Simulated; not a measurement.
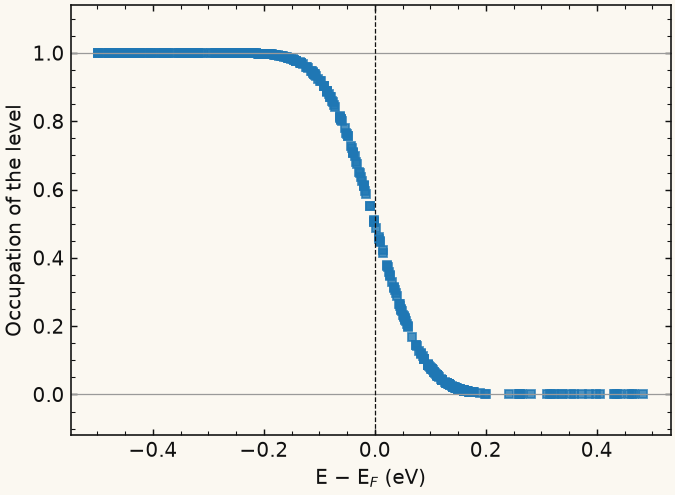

Occupations of the one-electron levels of the k mesh against their energy, from a run on CoO, space group Fm-3m (No. 225), 2 atoms in the cell, with the program.

**Which smearing scheme was used (Fermi-Dirac, Gaussian, Methfessel-Paxton or cold), and about what width?**

Gaussian smearing with a width of 0.1 eV. The occupations stay between 0 and 1 and die off fast, as an error function; the slope at the Fermi level is 1/(√π × width).

Timing: the run behind this (2 atoms in its input) needed 55 s on one thread of Arm Neoverse V2. The host was shared with other jobs. The program was a development build.
